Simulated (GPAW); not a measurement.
# A resonance of the Zn K edge of ZnO (zincite, P6_3mc) against bond length

The cell was scaled uniformly, with the atoms at fixed fractional places, and the Zn K spectrum of atom 1 (4 O at 1.97 Å (tetrahedral, site symmetry 3m) at V × 1) was computed each time (GPAW, revPBE, full core hole (charged cell), 12-atom cell with 5.6 Å between holes, 5×5×5 k points, dipole transitions, Gaussian full width 1.67 eV up to 4 eV, rising linearly to 3.5 eV at 25 eV). One of the maxima over 12 eV that can be followed through the series is drawn at random; its energy counts from each run's own zero, the lowest empty level, and is refined by a parabola through three grid points.

| volume | nearest distance R (Å) | maximum (eV) |
| --- | --- | --- |
| V × 0.94 | 1.933 | 22.07 |
| V × 0.97 | 1.953 | ? |
| V × 1 | 1.973 | 21.40 |
| V × 1.03 | 1.993 | 21.08 |
| V × 1.06 | 2.012 | 20.77 |

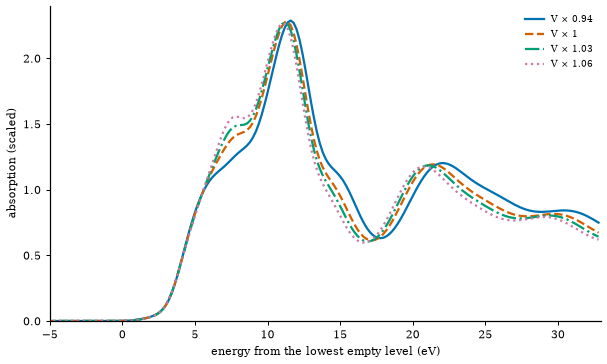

The spectra of the runs whose value is given.

Q: A scattering resonance should follow E = a + b/R². Fit this to the given rows and predict the maximum at V × 0.97.

With x = 1/R²: 0.26763, 0.25689, 0.25176 and 0.24703 Å⁻², mean 0.25583; the mean of E is 21.330 eV. Σ(x − x̄)(E − Ē) = 0.01475 and Σ(x − x̄)² = 0.0002344, so b = 62.9 eV Å² and a = 21.330 − 62.9 × 0.25583 = 5.23 eV. The line passes the given rows within 0.01 eV. At R = 1.953 Å, x = 0.26218 and E = 21.73 eV. The run gives 21.73 eV: the interpolation misses by -0.00 eV, against a total move of 1.30 eV over the series. The offset a shouldn't be read as the rule's energy origin: the zero itself moves with volume. Over so small a range of R any smooth trend fits this form. The script folds with a Gaussian, whereas the core hole's own line is a Lorentzian, so the onset is too steep and the first peak too high. The holes are only 5.6 Å apart, so the shape is probably not converged with cell size; no larger cell was run here.

Measured cost of this study's runs, whether or not they are used above (GPAW, revPBE, ZnO, cutoff 500 eV), all on 4 MPI ranks of Arm Neoverse V2, shared host:

| run | atoms | k-mesh | spectrum's k-mesh | empty bands | core hole | wall time |
| --- | --- | --- | --- | --- | --- | --- |
| SCF | 4 | 9×9×5 | – | – | – | 17 s |
| core-level spectrum | 12 | 4×4×4 | 5×5×5 | 88 | FCH | 3.3 min |
| core-level spectrum | 12 | 4×4×4 | 5×5×5 | 83 | FCH | 3.1 min |
| core-level spectrum | 12 | 4×4×4 | 5×5×5 | 85 | FCH | 3.2 min |
| core-level spectrum | 12 | 4×4×4 | 5×5×5 | 90 | FCH | 3.4 min |
| core-level spectrum | 12 | 4×4×4 | 5×5×5 | 93 | FCH | 3.9 min |

[Hosts, paths, dates, database ids (printed as entryN), source tags and the programs' standing remarks are cut or masked in the printed files.]

[Lists of maxima count a maximum above −3 eV only where it reaches 4 % of the highest in the window and stands out from its surroundings by 2 % of it (1.5 % where it reaches 55 %); shoulders and weaker maxima are passed over, and of the rest the first, up to two pre-edge ones and the few strongest are named.]
